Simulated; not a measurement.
# CdS: the band gap under zero-point and thermal motion

Aim: by how much do lattice vibrations shift the gap of CdS at 0 K and on heating? The cell was relaxed beforehand at this level; its volume lies 3.9 % under that of the starting entry.

Method: DFT LDA, scalar-relativistic, plane waves, PAW; PAW set soft_1.

**1. The structure**

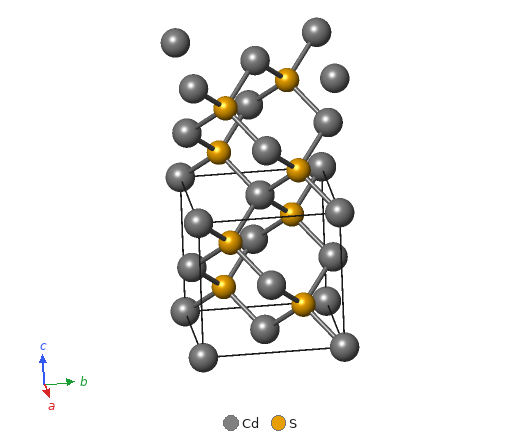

Start, viewed slightly off an axis; cadmium grey, sulfur orange. 1×1×2 cells are drawn. This picture shows the conventional cell, with its axes. Bonds to atoms that aren't drawn are left out. Some periodic images of atoms are drawn too.

**2. Tight relaxation**

The runs that follow take small differences, which need a base closer to rest than an ordinary relaxation gives.

input.yaml reads:

```yaml
crystal:
  lattice:
    - [0.0, 2.8784341537, 2.8784341537]
    - [2.8784341537, 0.0, 2.8784341537]
    - [2.8784341537, 2.8784341537, 0.0]
  atoms:
    - { symbol: Cd, position: [0.0, 0.0, 0.0] }
    - { symbol: S, position: [0.75, 0.75, 0.75] }
kpoints:
  mp_grid: { grid: [8, 8, 8] }
hamiltonian:
  xc: lda
  pseudopotentials: { kind: paw, paw: { folder: soft_1 }, xc_functional: pbe }
scf:
  occupations: { method: fixed }
output:
  forces: true
  stress: true
  eigenvalues: true
relax:
  adjacent_minimum: "off"
  f_tol: 0.001
  max_steps: 60
  cell: { stress_tol: 0.01 }
```

The run is started by

```bash
$ dft run input.yaml --threads 4 --pin off --max-ram 10240MiB --backend cpu --events-out ev --progress --plain --runs-dir out
```

Numbers of over 12 decimals in the logs are rounded to 6 here.

Log:

```text
Engine: dft, aarch64-unknown-linux-gnu
Pseudopotentials: kind: paw
Pseudopotential: Cd, paw, valence charge 20, recommended cutoff 420 eV (normal), soft_1/Cd.paw
Pseudopotential: S, paw, valence charge 6, recommended cutoff 420 eV (normal), soft_1/S.paw
Functional definition: SPW92
  exchange = slater_x
  correlation = pw_c
Crystal: 2 atoms, lattice volume = 47.698 Å³
Basis set: ecut = 420 eV, 941 PW (Γ)
Bands: 17, of which v1, the nominal top of the filled ones, is band 13 counted from 1 (12 counted from 0)
Symmetry: 24 space group operations
Space group: F-43m (ITA 216), of the structure as read, at distance tolerance 3.6e-5 Å
k-points: 29 of 512 (time reversal used)
Non-local potential: Cd, projectors of the file, l = 0: 3, l = 1: 2, l = 2: 2, l = 3: 1
Non-local potential: S, projectors of the file, l = 0: 2, l = 1: 2, l = 2: 1
PAW form: soft (Blöchl's): semilocal exchange-correlation on the pseudo side does not see the compensation charge
PAW frozen core: Cd, regenerated for the run's functional, and the local potential with it (the file was generated under x = pbe(κ = 0.804, μ = 0.219515), c = pbe(β = 0.066725))
PAW frozen core: S, regenerated for the run's functional, and the local potential with it (the file was generated under x = pbe(κ = 0.804, μ = 0.219515), c = pbe(β = 0.066725))
PAW one-centre angular grid: Cd, 590 points (default); XC on 64 Gauss nodes
PAW one-centre angular grid: S, 110 points (default); XC on 64 Gauss nodes
Initial density: superposition of atomic densities (chi_scale 0.1, normalization cell, long waves kept (reshape's long-wave potential 0.00 eV rms))
Initial wavefunctions: pseudopotential atomic-orbital guess
Functional: x = slater, c = lda
SCF iter   1: F=—  HF=-8988.768244 eV  |F-HF|=—  |Δ(HF+E_count)|=         —  Δρ=2.34e-2  dr2=2.23e-1  ethr=3.10e-3  ⟨swp⟩=5.2  Hψ=2215  notcnv=0  defer=54
preconditioner: auto → none  [insulator: Δε(μ)=1.187 eV  Ē_g=12.578 eV  n_scr=14 (ndim 8)  ℏωp=22.8 eV  f_vac=0.051  ε∞_Penn≈4.3]
SCF iter   2: F=—  HF=-8988.706176 eV  |F-HF|=—  |Δ(HF+E_count)|=   6.21e-2  Δρ=1.05e-2  dr2=2.62e-2  ethr=8.58e-4  ⟨swp⟩=2.9  Hψ=1040  notcnv=0  defer=54
SCF iter   3: F=—  HF=-8988.702216 eV  |F-HF|=—  |Δ(HF+E_count)|=   3.96e-3  Δρ=3.89e-3  dr2=3.64e-3  ethr=1.01e-4  ⟨swp⟩=3.0  Hψ=897  notcnv=0  defer=55
SCF iter   4: F=—  HF=-8988.701827 eV  |F-HF|=—  |Δ(HF+E_count)|=   3.89e-4  Δρ=5.91e-4  dr2=1.73e-4  ethr=1.40e-5  ⟨swp⟩=2.6  Hψ=797  notcnv=0  defer=55
SCF iter   5: F=—  HF=-8988.701770 eV  |F-HF|=—  |Δ(HF+E_count)|=   5.69e-5  Δρ=1.75e-4  dr2=7.55e-6  ethr=6.66e-7  ⟨swp⟩=2.6  Hψ=807  notcnv=0  defer=56
SCF iter   6: F=—  HF=-8988.701796 eV  |F-HF|=—  |Δ(HF+E_count)|=   2.62e-5  Δρ=2.56e-5  dr2=1.29e-7  ethr=2.90e-8  ⟨swp⟩=2.6  Hψ=915  notcnv=0
SCF iter   7: F=-8988.701796 eV  HF=-8988.701796 eV  |F-HF|=1.95e-10  |Δ(HF+E_count)|=   3.05e-8  Δρ=2.33e-6  dr2=1.06e-9  ethr=3.85e-10  ⟨swp⟩=6.8  Hψ=2318  notcnv=0
SCF 1 converged in 7 iterations: F = -8988.701796 eV  dr2 = 1.06e-9
  greatest PAW one-centre occupation: 1.001 electrons in one spin orbital (limit 2), on the Cd atom at site 0 (counted from 0), in its partial waves of l = 0
relax step   1: F+E_penalty+E_count = -8988.70179638 eV  Δ(F+E_penalty+E_count) = +0.000e0 eV  max|allowed force component| = 1.897e-16 eV/Å  Δτ_max = 0.0000 Å  P = +0.002 GPa  Ω = 47.698 Å³  (7 SCF iters, dr2 threshold 1.00e-7 eV, accepted)
Initial density: handed on by an earlier stage of this run
Initial wavefunctions: pseudopotential atomic-orbital guess (no wavefunctions were taken with the density)
iter 1 solved again at ethr=1.99e-7 eV; its pass at ethr=3.10e-3 eV (dr2=5.18e-5 eV) is discarded
SCF iter   1: F=—  HF=-8988.701803 eV  |F-HF|=—  |Δ(HF+E_count)|=         —  Δρ=2.65e-6  dr2=2.59e-9  ethr=1.99e-7  ⟨swp⟩=3.9  Hψ=3662  notcnv=0  defer=55
eigensolver tolerance schedule: the retry pair's looser diagonalisation over-reported the residual by 19962.66 of it (diagonalisation noise at an unbounded share of the residual, at the tolerance the schedule requests for it); recorded, not acted on — ethr = c·dr2/N_el stays at c = 1.0e-1
preconditioner: auto → none  [insulator: Δε(μ)=0.947 eV  Ē_g=12.377 eV  n_scr=14 (ndim 8)  ℏωp=22.8 eV  f_vac=0.111  ε∞_Penn≈4.4]
SCF iter   2: F=—  HF=-8988.701796 eV  |F-HF|=—  |Δ(HF+E_count)|=   6.97e-6  Δρ=3.05e-6  dr2=4.04e-9  ethr=9.98e-12  ⟨swp⟩=3.8  Hψ=1218  notcnv=0  defer=49
SCF iter   3: F=—  HF=-8988.701796 eV  |F-HF|=—  |Δ(HF+E_count)|=   1.06e-9  Δρ=1.04e-6  dr2=2.80e-10  ethr=9.98e-12  ⟨swp⟩=2.0  Hψ=725  notcnv=0  defer=49
SCF iter   4: F=—  HF=-8988.701796 eV  |F-HF|=—  |Δ(HF+E_count)|=  1.36e-10  Δρ=8.17e-7  dr2=3.32e-10  ethr=1.08e-12  ⟨swp⟩=2.7  Hψ=849  notcnv=0  defer=49
SCF iter   5: F=—  HF=-8988.701796 eV  |F-HF|=—  |Δ(HF+E_count)|=  8.91e-11  Δρ=3.38e-7  dr2=6.28e-11  ethr=1.08e-12  ⟨swp⟩=2.4  Hψ=701  notcnv=0  defer=49
SCF iter   6: F=—  HF=-8988.701796 eV  |F-HF|=—  |Δ(HF+E_count)|=  2.00e-11  Δρ=1.59e-7  dr2=1.33e-11  ethr=2.41e-13 (applied; sched 1.00e-12)  ⟨swp⟩=2.0  Hψ=726  notcnv=0  defer=49
SCF iter   7: F=-8988.701796 eV  HF=-8988.701796 eV  |F-HF|=1.82e-12  |Δ(HF+E_count)|=  5.46e-12  Δρ=1.50e-8  dr2=1.11e-13  ethr=1.00e-12  ⟨swp⟩=7.8  Hψ=3027  notcnv=0
SCF 2 converged in 7 iterations: F = -8988.701796 eV  dr2 = 1.11e-13
relax step   2: F+E_penalty+E_count = -8988.70179638 eV  Δ(F+E_penalty+E_count) = -2.328e-10 eV  max|allowed force component| = 1.712e-16 eV/Å  Δτ_max = 0.0000 Å  P = +0.002 GPa  Ω = 47.698 Å³  stress off target by 2.18e-3 GPa  SCF on the basis re-selected at this cell (its energy is not comparable with the rows above)  (7 SCF iters)
basis re-selected at this cell: Δ(F+E_penalty+E_count) = -2.328e-10 eV, ΔP = +0.000 GPa vs the last step (what re-selecting the basis moved, of the pressure what is left beyond the Pulay correction that the steps carried, after the strain that the cell walked since its last selection, with what the two solves' SCF thresholds leave and, on support functions, any second-order correction that the steps lacked; it is no  [...]
SCF converged after 7 iterations
Free energy (F): -8988.701796 eV
Harris-Foulkes:  -8988.701796 eV  (|F-HF|=1.82e-12)
Internal energy: -8988.701796 eV  (E = F + TS)
E sigma→0 (E₀):  -8988.701796 eV
Fermi energy:    7.200048 eV
--- Per-component energies (eV) ---
  E_band       = -501.852121
  E_kinetic    = 547.541011
  E_local      = -3985.791753  (includes V_loc(G=0)·N_el)
  E_nonlocal   = 162.642420
  E_hartree    = 1810.535071
  E_xc         = -244.239261
  E_vxc        = -279.547087  (∫ρ·V_xc dr)
  E_paw        = -4539.556038  (= ΣΔE_a)
  E_vpaw       = -567.767136  (= ΣTr[D̂ρ^β])
  E_aug_tail   = 0.000305  (compensation charges beyond the density's cutoff)
  E_ewald      = -2740.753319
  E_core_change = 0.919767  (= ΣΔE_core)
  E_smearing   = -0.000000  (= −TS)
  E_closure    = -0.000000  (closes the sum)
  Σ components = -8988.701796   (vs F -8988.701796, Δ=0.00e0)
--- Forces (eV/Å), atoms counted from 1 ---
  atom   1  Cd    -0.00000000    -0.00000000     0.00000000
  atom   2  S      0.00000000    -0.00000000     0.00000000
  max |Σ_I F_I| component: 1.39e-16 eV/Å
--- Stress (GPa, compression-positive) ---
        0.002184      -0.000000      -0.000000
        0.000000       0.002184       0.000000
        0.000000       0.000000       0.002184
  P = ⅓ Tr σ = 0.0022 GPa (0.022 kbar)
--- Band table (eV; the first three rows and the last of 29) ---
  k-point 0: bands = [... 9 lower, -0.1744, 7.2000, 7.2000, 7.2000, 8.1468, 13.5226, 13.5226, 13.5226]
  k-point 1: bands = [... 9 lower, -0.1759, 6.0841, 7.0649, 7.0649, 9.0414, 13.2594, 13.7333, 13.7333]
  k-point 2: bands = [... 9 lower, -0.1703, 4.5298, 6.7621, 6.7621, 9.8212, 13.2923, 14.0569, 14.0569]
  k-point 28: bands = [... 9 lower, 0.5327, 2.9970, 4.6843, 4.8158, 12.4260, 12.6233, 14.2655, 14.9824]
--- Relaxed structure (1 steps of the walk, 1 accepted, 1 SCFs on fresh bases) ---
  F+E_penalty+E_count = -8988.70179638 eV   max|allowed force component| = 1.712e-16 eV/Å   (the final SCF, on the basis selected at the relaxed cell)
  cell:  # Å, volume = 47.6979 Å³
    - [0.0, 2.8784341537, 2.8784341537]
    - [2.8784341537, 0.0, 2.8784341537]
    - [2.8784341537, 2.8784341537, 0.0]
  atoms:
    - { symbol: Cd, position: [0.0, 0.0, 0.0] }
    - { symbol: S, position: [0.75, 0.75, 0.75] }
```

The job ended after 1.6 s (4 threads of Arm Neoverse V1, shared host; peak memory 0.32 GiB).

Little changed from the start: no atom moved by 0.005 Å and no cell edge by 0.1 %.

Numbers from this step:

- free energy: -8988.7018 eV
- pressure: 0.002184 GPa
- energy per atom: -4494.3509 eV
- volume per atom: 23.85 Å³/atom
- VBM k: 0, 0, 0
- CBM k: 0, 0, 0
- gap on the ground-state mesh: 0.9467 eV
- direct gap on the ground-state mesh: 0.9467 eV

**3. Curvature at the band edges**

The curvature is taken from levels at small steps around each extremum, in 13 directions and at two step lengths.

input.yaml, the sections that differ from step 2:

```yaml
scf:
  occupations: { method: gaussian, width: 0.01 }
  n_extra_bands: 8
output:
  eigenvalues: true
  eigenstates:
    kpoints:
      - [0.0, 0.0, 0.0]
      - [0.0, 0.003664936, 0.003664936]
      - [0.003664936, 0.0, 0.003664936]
      - [0.003664936, 0.003664936, 0.0]
      - [0.002591501, 0.002591501, 0.005183002]
      - [-0.002591501, 0.002591501, 0.0]
      - [0.002591501, 0.005183002, 0.002591501]
      - [-0.002591501, 0.0, 0.002591501]
      [... 98 more points cut here ...]
checkpoint:
  read: start.run
  write: ck
  compress: false
  write_wavefunctions: false
  write_every: 100000
# crystal, kpoints, hamiltonian: as in step 2
# relax: removed
```

Log:

```text
[...]
Crystal: 2 atoms, lattice volume = 47.698 Å³
Basis set: ecut = 420 eV, 941 PW (Γ)
Bands: 21, of which v1, the nominal top of the filled ones, is band 13 counted from 1 (12 counted from 0)
Symmetry: 24 space group operations
[...]
k-points: 29 of 512 (time reversal used)
[...]
Stability of the state it starts from, as read at its close in the unpolarized treatment: not read negative (Ritz values of 1 − χ₀K, real part plus size of imaginary part, from 0.86 to 2.7, by its mixing steps under the symmetry group of the SCF that read it)
[...]
SCF iter   2: F=-8988.701796 eV  HF=-8988.701796 eV  |F-HF|=1.62e-9  |Δ(HF+E_count)|=   2.66e-8  Δρ=1.69e-6  dr2=1.66e-9  ethr=3.68e-12  ⟨swp⟩=5.3  Hψ=2036  notcnv=0
SCF 1 converged in 2 iterations: F = -8988.701796 eV  dr2 = 1.66e-9
[...]
NSCF: frozen V_eff on 106 k-points
SCF converged after 2 iterations
Free energy (F): -8988.701796 eV
[...]
Internal energy: -8988.701796 eV  (E = F + TS)
E sigma→0 (E₀):  -8988.701796 eV
Fermi energy:    7.673473 eV
[...]
--- Band table (eV; the first three rows and the last of 29) ---
  k-point 0: bands = [... 9 lower, -0.1743, 7.2000, 7.2000, 7.2000, 8.1468, 13.5226, 13.5226, 13.5226, ... 4 higher]
  k-point 1: bands = [... 9 lower, -0.1758, 6.0841, 7.0649, 7.0649, 9.0414, 13.2594, 13.7333, 13.7333, ... 4 higher]
  k-point 2: bands = [... 9 lower, -0.1702, 4.5298, 6.7621, 6.7621, 9.8212, 13.2923, 14.0569, 14.0569, ... 4 higher]
  k-point 28: bands = [... 9 lower, 0.5327, 2.9970, 4.6843, 4.8157, 12.4260, 12.6233, 14.2655, 14.9824, ... 4 higher]
```

It took 2.5 s on 4 threads; peak memory 0.31 GiB.

Numbers from this step:

```yaml
gap: 0.9468 eV
gap_on_the_ground_state_mesh: 0.9468 eV
direct_gap_on_the_ground_state_mesh: 0.9468 eV
least_direct_gap_at_the_extrema: 0.9468 eV
```

Principal masses from central differences at 0.008 and 0.03 1/Å; none where several bands meet, where no mass tensor could be fitted or where the gap at the point is too small for a parabola. Band extrema:

| band | point | k1 | k2 | k3 | valleys in the zone | degeneracy | E - E_VBM (eV) | direct gap there (eV) | m1 (m_e) | m2 (m_e) | m3 (m_e) | DOS mass of one valley (m_e) | conductivity mass (m_e) | non-parabolicity (1/eV) |
| --- | --- | --- | --- | --- | --- | --- | --- | --- | --- | --- | --- | --- | --- | --- |
| conduction | Γ | 0 | 0 | 0 | 1 | 1 | 0.9468 | 0.9468 | 0.105 | 0.105 | 0.105 | 0.105 | 0.105 | 1 |
| valence | Γ | 0 | 0 | 0 | 1 | 3 | 0 | 0.9468 | - | - | - | - | - | - |

Cartesian directions of the cell. Directional masses, by row:

| band | point | branch from the edge | offset from the edge (eV) | m along 100 (m_e) | m along 010 (m_e) | m along 001 (m_e) | m along 110 (m_e) | m along 101 (m_e) | m along 011 (m_e) | m along 111 (m_e) |
| --- | --- | --- | --- | --- | --- | --- | --- | --- | --- | --- |
| conduction | Γ | 1 | 0 | 0.105 | 0.105 | 0.105 | 0.105 | 0.105 | 0.105 | 0.105 |
| valence | Γ | 1 | 0 | 0.708 | 0.708 | 0.708 | 3.1 | 3.1 | 3.1 | 1.46 |
| valence | Γ | 2 | 0 | 0.708 | 0.708 | 0.708 | 0.707 | 0.707 | 0.707 | 1.46 |
| valence | Γ | 3 | 0 | 0.11 | 0.11 | 0.11 | 0.0983 | 0.0983 | 0.0983 | 0.0949 |

The band alignment (eV, zero at the valence-band maximum):

|  | energy (eV) |
| --- | --- |
| conduction Γ | 0.95 |
| valence Γ | 0.00 |
| valence Γ | 0.00 |
| valence Γ | 0.00 |

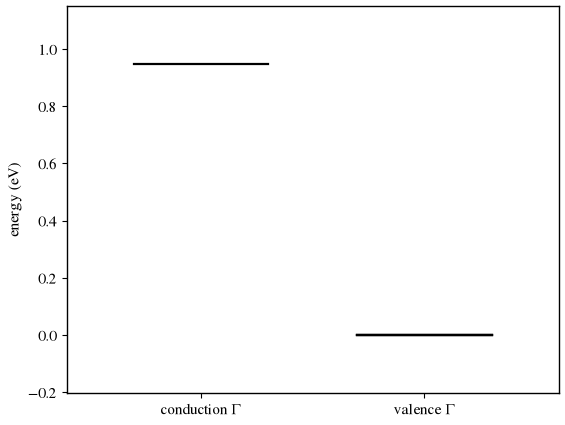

Band alignment.

The refined gap is 0.947 eV, within a few meV of the value on the ground-state mesh. The valence top is threefold here, which spin–orbit coupling would split.

(Part 1 of 5 ends here.)

[Launcher and loader lines and one remark on files are left out of these logs.]

[Logs are printed without paths, hosts, clocks, repeated set-up lines and the standing remarks that a program may print on its own settings, such as how far it seeks lower states.]

[Hosts, paths, dates, database ids (printed as entryN), source tags and the programs' standing remarks are cut or masked in the printed files.]
